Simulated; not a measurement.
## Run report: RbCrF6, single-point calculation (part 1 of 2)

RbCrF6 (R-3, 8 atoms in the cell), computed with DFT PBEsol, scalar-relativistic, plane waves, PAW; levels and slopes on a dense k mesh at the converged density, spin-polarised.

The structure derives from a Materials Project entry. Figures and captions count atoms from 1; the log counts them from 0 in places.

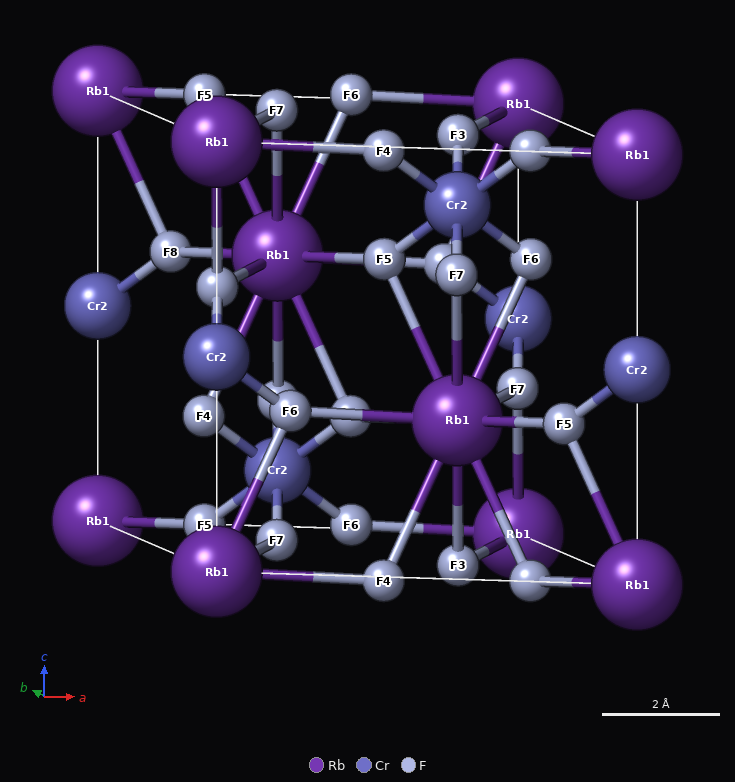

*The structure as given in the input (ball-and-stick view of the cell 3 times as large as that of the calculation, set on its symmetry axes, seen slightly off an axis; atoms are numbered from 1 in the order of the input).*

Input file
```yaml
crystal:
  lattice:
    - [3.70741174, 2.14047516, 2.46954474]
    - [-3.70741174, 2.14047516, 2.46954474]
    - [0.0, -4.28095033, 2.46954474]
  atoms:
    - { symbol: Rb, position: [0.0, 0.0, 0.0] }
    - { symbol: Cr, position: [0.5, 0.5, 0.5], spin: 3.0 }
    - { symbol: F, position: [0.70187726, 0.79393152, 0.41894339] }
    - { symbol: F, position: [0.41894339, 0.70187726, 0.79393152] }
    - { symbol: F, position: [0.20606848, 0.58105661, 0.29812274] }
    - { symbol: F, position: [0.58105661, 0.29812274, 0.20606848] }
    - { symbol: F, position: [0.29812274, 0.20606848, 0.58105661] }
    - { symbol: F, position: [0.79393152, 0.41894339, 0.70187726] }
basis:
  ecutwfc: 420
kpoints:
  mp_grid: { grid: [12, 12, 12] }
hamiltonian:
  xc: pbesol
  pseudopotentials: { kind: paw }
scf:
  occupations: { method: gaussian, width: 0.05 }
output:
  forces: true
  eigenvalues: true
  eigenstates:
    nscf_kmesh: { grid: [12, 12, 12] }
    top_band: c6
    de_dk: true
    localisation: true
  stress: true
  populations: true
checkpoint:
  write: ck
  compress: false
  write_wavefunctions: false
  write_every: 100000
magnetization:
  spin_polarized: true
```

Command:
```bash
dft run input.yaml --threads 2 --pin off --max-ram 5120MiB --backend cpu --events-out ev --progress --plain --runs-dir out
```

What the program printed
```
Engine: dft, aarch64-unknown-linux-gnu
Pseudopotentials: kind: paw
Pseudopotential: Rb, paw, valence charge 9, recommended cutoff 420 eV (normal), Rb.paw
Pseudopotential: Cr, paw, valence charge 14, recommended cutoff 420 eV (normal), Cr.paw
Pseudopotential: F, paw, valence charge 7, recommended cutoff 420 eV (normal), F.paw
Functional definition: PBEsol
  exchange = pbesol_x
  correlation = pbesol_c
Crystal: 8 atoms, lattice volume = 117.584 Å³
Basis set: ecut = 420 eV, 2307 PW (Γ), exchange–correlation on 72×72×72 points (8 copies of the dense FFT grid, shifted against one another)
Bands: 42, of which v1, the nominal top of the filled ones, is band 33 counted from 1 (32 counted from 0)
Symmetry: 6 space group operations
Space group: R-3 (ITA 148), of the structure as read, at distance tolerance 4.9e-5 Å
Magnetic group: BNS 148.17 (UNI 1247), of the structure as read, at distance tolerance 4.9e-5 Å
k-points: 294 of 1728
Non-local potential: Rb, projectors of the file, l = 0: 3, l = 1: 2, l = 2: 2
Non-local potential: Cr, projectors of the file, l = 0: 3, l = 1: 2, l = 2: 3, l = 3: 1
Non-local potential: F, projectors of the file, l = 0: 2, l = 1: 2, l = 2: 1
PAW form: soft (Blöchl's): semilocal exchange-correlation on the pseudo side does not see the compensation charge
PAW frozen core: Rb, regenerated for the run's functional, and the local potential with it (the file was generated under x = pbe(κ = 0.804, μ = 0.2195149727645171), c = pbe(β = 0.06672455060314922))
PAW frozen core: Cr, regenerated for the run's functional, and the local potential with it (the file was generated under x = pbe(κ = 0.804, μ = 0.2195149727645171), c = pbe(β = 0.06672455060314922))
PAW frozen core: F, regenerated for the run's functional, and the local potential with it (the file was generated under x = pbe(κ = 0.804, μ = 0.2195149727645171), c = pbe(β = 0.06672455060314922))
PAW one-centre angular grid: Rb, 110 points (default); XC on 64 Gauss nodes
PAW one-centre angular grid: Cr, 590 points (default); XC on 64 Gauss nodes
PAW one-centre angular grid: F, 110 points (default); XC on 64 Gauss nodes
Initial density: superposition of atomic densities (chi_scale 0.1, normalization cell, long waves kept (reshape's long-wave potential 0.01 eV rms))
Starting moments: Σ|m| = 3 μB on 1 of 8 sites
Initial wavefunctions: pseudopotential atomic-orbital guess
Functional: x = pbesol(κ = 0.804, μ = 0.12345679012345678), c = pbesol(β = 0.046)
SCF iter   1: F=—  HF=-11375.955879 eV  |F-HF|=—  |Δ(HF+E_count)|=         —  Δρ=6.87e-2 (↑5.06e-2 ↓6.87e-2)  dr2=9.09e0  dr2_m=1.72e0  M=1.000 μB ∫|m|=1.310 μB  β_m=0.30  ethr=3.10e-3  ⟨swp⟩=6.1  Hψ=98950  notcnv=0  defer=91
Mixer restart at iter 1: flushing history
preconditioner: auto → Kerker (q_TF=auto, 2.472 Å⁻¹)  [metal: Δε(μ)=0.001 eV  Ē_g=13.290 eV  σ=0.050 eV  W_gap=0.02  n_scr=24 (ndim 8)  ℏωp=25.4 eV  f_vac=0.062  D(μ)=9.20/eV (n_scr^D=98)]
spin=Collinear: Kerker preconditioning applied to the charge; magnetization (m = ρ↑ − ρ↓) channel mixes plain (no charge-response kernel on spin).
SCF iter   2: F=—  HF=-11373.862200 eV  |F-HF|=—  |Δ(HF+E_count)|=    2.09e0  Δρ=3.68e-2 (↑3.59e-2 ↓3.68e-2)  dr2=3.23e0  dr2_m=9.29e-1  M=1.000 μB ∫|m|=1.236 μB  β_m=0.49  ethr=3.10e-3  ⟨swp⟩=2.6  Hψ=42979  notcnv=0  defer=2013
SCF iter   3: F=—  HF=-11372.677204 eV  |F-HF|=—  |Δ(HF+E_count)|=    1.18e0  Δρ=1.42e-2 (↑1.42e-2 ↓1.22e-2)  dr2=1.13e0  dr2_m=9.51e-2  M=1.000 μB ∫|m|=1.180 μB  β_m=0.63  ethr=3.10e-3  ⟨swp⟩=2.6  Hψ=46126  notcnv=0  defer=2023
SCF iter   4: F=—  HF=-11372.270567 eV  |F-HF|=—  |Δ(HF+E_count)|=   4.07e-1  Δρ=5.55e-3 (↑5.10e-3 ↓5.55e-3)  dr2=4.05e-1  dr2_m=9.89e-4  M=1.000 μB ∫|m|=1.137 μB  β_m=0.81  ethr=1.75e-3  ⟨swp⟩=2.6  Hψ=45939  notcnv=0  defer=2023
SCF iter   5: F=—  HF=-11372.133010 eV  |F-HF|=—  |Δ(HF+E_count)|=         —  Δρ=4.99e-3 (↑4.99e-3 ↓3.47e-3)  dr2=1.05e-1  dr2_m=1.20e-3  M=1.000 μB ∫|m|=1.134 μB  β_m=0.81  ethr=6.23e-4  ⟨swp⟩=3.0  Hψ=42908  notcnv=0  defer=2030
Mixer restart at iter 5: flushing history
SCF iter   6: F=—  HF=-11372.188405 eV  |F-HF|=—  |Δ(HF+E_count)|=         —  Δρ=1.62e-2 (↑1.62e-2 ↓2.52e-3)  dr2=9.81e-2  dr2_m=7.89e-2  M=1.000 μB ∫|m|=1.111 μB  β_m=1.00  ethr=1.62e-4  ⟨swp⟩=2.9  Hψ=53742  notcnv=0  defer=2050
Mixer restart at iter 6: flushing history
SCF iter   7: F=—  HF=-11372.124931 eV  |F-HF|=—  |Δ(HF+E_count)|=   6.35e-2  Δρ=6.09e-3 (↑6.09e-3 ↓1.79e-3)  dr2=2.98e-2  dr2_m=9.92e-3  M=1.000 μB ∫|m|=1.116 μB  β_m=0.81  ethr=7.69e-5  ⟨swp⟩=2.5  Hψ=47734  notcnv=0  defer=2050
SCF iter   8: F=—  HF=-11372.123518 eV  |F-HF|=—  |Δ(HF+E_count)|=   1.41e-3  Δρ=3.63e-3 (↑3.63e-3 ↓1.75e-3)  dr2=2.36e-2  dr2_m=2.89e-3  M=1.000 μB ∫|m|=1.114 μB  β_m=0.91  ethr=4.58e-5  ⟨swp⟩=2.5  Hψ=50134  notcnv=0  defer=2046
SCF iter   9: F=—  HF=-11372.123975 eV  |F-HF|=—  |Δ(HF+E_count)|=   4.57e-4  Δρ=2.99e-3 (↑2.99e-3 ↓1.77e-3)  dr2=1.77e-2  dr2_m=1.35e-3  M=1.000 μB ∫|m|=1.120 μB  β_m=0.89  ethr=3.64e-5  ⟨swp⟩=2.0  Hψ=49172  notcnv=0  defer=2045
SCF iter  10: F=—  HF=-11372.122420 eV  |F-HF|=—  |Δ(HF+E_count)|=   1.56e-3  Δρ=1.20e-3 (↑1.20e-3 ↓3.35e-4)  dr2=1.89e-3  dr2_m=3.84e-4  M=1.000 μB ∫|m|=1.121 μB  β_m=0.94  ethr=2.72e-5  ⟨swp⟩=2.0  Hψ=47994  notcnv=0  defer=2045
SCF iter  11: F=—  HF=-11372.121893 eV  |F-HF|=—  |Δ(HF+E_count)|=   5.27e-4  Δρ=6.52e-4 (↑6.52e-4 ↓2.66e-4)  dr2=2.09e-4  dr2_m=1.28e-4  M=1.000 μB ∫|m|=1.123 μB  β_m=0.96  ethr=2.90e-6  ⟨swp⟩=2.1  Hψ=44561  notcnv=0  defer=2046
SCF iter  12: F=—  HF=-11372.122024 eV  |F-HF|=—  |Δ(HF+E_count)|=   1.31e-4  Δρ=5.07e-4 (↑5.07e-4 ↓5.81e-5)  dr2=8.18e-5  dr2_m=7.46e-5  M=1.000 μB ∫|m|=1.121 μB  β_m=0.98  ethr=3.21e-7  ⟨swp⟩=2.0  Hψ=41978  notcnv=0  defer=2046
SCF iter  13: F=—  HF=-11372.122068 eV  |F-HF|=—  |Δ(HF+E_count)|=   4.43e-5  Δρ=1.58e-4 (↑1.58e-4 ↓7.86e-5)  dr2=5.05e-5  dr2_m=5.47e-6  M=1.000 μB ∫|m|=1.120 μB  β_m=0.99  ethr=1.26e-7  ⟨swp⟩=2.0  Hψ=41339  notcnv=0  defer=2046
SCF iter  14: F=—  HF=-11372.122042 eV  |F-HF|=—  |Δ(HF+E_count)|=         —  Δρ=1.21e-4 (↑1.21e-4 ↓2.88e-5)  dr2=6.14e-6  dr2_m=4.26e-6  M=1.000 μB ∫|m|=1.120 μB  β_m=0.99  ethr=7.77e-8  ⟨swp⟩=2.0  Hψ=41914  notcnv=0  defer=2046
Mixer restart at iter 14: flushing history
SCF iter  15: F=—  HF=-11372.122045 eV  |F-HF|=—  |Δ(HF+E_count)|=   2.51e-6  Δρ=6.65e-5 (↑6.65e-5 ↓1.91e-5)  dr2=2.40e-6  dr2_m=1.22e-6  M=1.000 μB ∫|m|=1.120 μB  β_m=1.00  ethr=9.44e-9  ⟨swp⟩=2.0  Hψ=41382  notcnv=0  defer=2046
SCF iter  16: F=—  HF=-11372.122046 eV  |F-HF|=—  |Δ(HF+E_count)|=   1.09e-6  Δρ=5.46e-5 (↑5.46e-5 ↓2.76e-5)  dr2=4.39e-6  dr2_m=4.82e-7  M=1.000 μB ∫|m|=1.120 μB  β_m=0.97  ethr=3.70e-9  ⟨swp⟩=2.0  Hψ=44269  notcnv=0  defer=2046
SCF iter  17: F=—  HF=-11372.122045 eV  |F-HF|=—  |Δ(HF+E_count)|=   3.43e-7  Δρ=1.21e-5 (↑1.21e-5 ↓9.05e-6)  dr2=3.11e-7  dr2_m=3.31e-8  M=1.000 μB ∫|m|=1.120 μB  β_m=0.98  ethr=3.70e-9  ⟨swp⟩=2.0  Hψ=44091  notcnv=0  defer=2046
SCF iter  18: F=—  HF=-11372.122045 eV  |F-HF|=—  |Δ(HF+E_count)|=   2.50e-8  Δρ=5.29e-6 (↑5.29e-6 ↓1.85e-6)  dr2=2.41e-8  dr2_m=6.93e-9  M=1.000 μB ∫|m|=1.120 μB  β_m=0.90  ethr=4.78e-10  ⟨swp⟩=2.0  Hψ=40840  notcnv=0  defer=2046
SCF iter  19: F=—  HF=-11372.122045 eV  |F-HF|=—  |Δ(HF+E_count)|=  2.60e-10  Δρ=1.53e-6 (↑1.53e-6 ↓1.05e-6)  dr2=6.03e-9  dr2_m=2.67e-10  M=1.000 μB ∫|m|=1.120 μB  β_m=0.95  ethr=3.71e-11  ⟨swp⟩=2.0  Hψ=44094  notcnv=0  defer=2046
SCF iter  20: F=—  HF=-11372.122045 eV  |F-HF|=—  |Δ(HF+E_count)|=   1.65e-9  Δρ=6.59e-7 (↑6.59e-7 ↓5.81e-7)  dr2=2.11e-9  dr2_m=5.63e-12  M=1.000 μB ∫|m|=1.120 μB  β_m=0.98  ethr=9.27e-12  ⟨swp⟩=2.0  Hψ=39906  notcnv=0  defer=2046
SCF iter  21: F=—  HF=-11372.122045 eV  |F-HF|=—  |Δ(HF+E_count)|=  6.73e-11  Δρ=4.44e-7 (↑4.44e-7 ↓1.81e-7)  dr2=2.89e-10  dr2_m=4.56e-11  M=1.000 μB ∫|m|=1.120 μB  β_m=0.99  ethr=3.24e-12  ⟨swp⟩=2.5  Hψ=40950  notcnv=0  defer=2046
SCF iter  22: F=—  HF=-11372.122045 eV  |F-HF|=—  |Δ(HF+E_count)|=  4.55e-11  Δρ=1.15e-7 (↑1.15e-7 ↓8.06e-8)  dr2=5.00e-11  dr2_m=9.34e-13  M=1.000 μB ∫|m|=1.120 μB  β_m=0.99  ethr=1.00e-12  ⟨swp⟩=2.0  Hψ=31080  notcnv=0  defer=2046
SCF iter  23: F=—  HF=-11372.122045 eV  |F-HF|=—  |Δ(HF+E_count)|=  7.28e-12  Δρ=3.97e-8 (↑3.97e-8 ↓2.34e-8)  dr2=4.11e-12  dr2_m=3.55e-13  M=1.000 μB ∫|m|=1.120 μB  β_m=1.00  ethr=1.00e-12  ⟨swp⟩=1.0  Hψ=24696  notcnv=0  defer=2046
SCF iter  24: F=-11372.122045 eV  HF=-11372.122045 eV  |F-HF|=5.46e-12  |Δ(HF+E_count)|=  1.82e-12  Δρ=3.63e-8 (↑3.63e-8 ↓1.53e-8)  dr2=2.30e-12  dr2_m=2.44e-13  M=1.000 μB ∫|m|=1.120 μB  ethr=1.00e-12  ⟨swp⟩=12.0  Hψ=124521  notcnv=0
SCF 1 converged in 24 iterations: F = -11372.122045 eV  dr2 = 2.30e-12
  greatest PAW one-centre occupation: 1.000 electrons in one spin orbital (limit 2), on the Cr atom at site 1 (counted from 0), in its partial waves of l = 0
```

Timing: the run behind this (8 atoms in its input) took 9.3 min of wall time on 2 threads of Arm Neoverse N1, with a peak memory of 1.8 GiB. The host was shared with other jobs. The program was a development build.
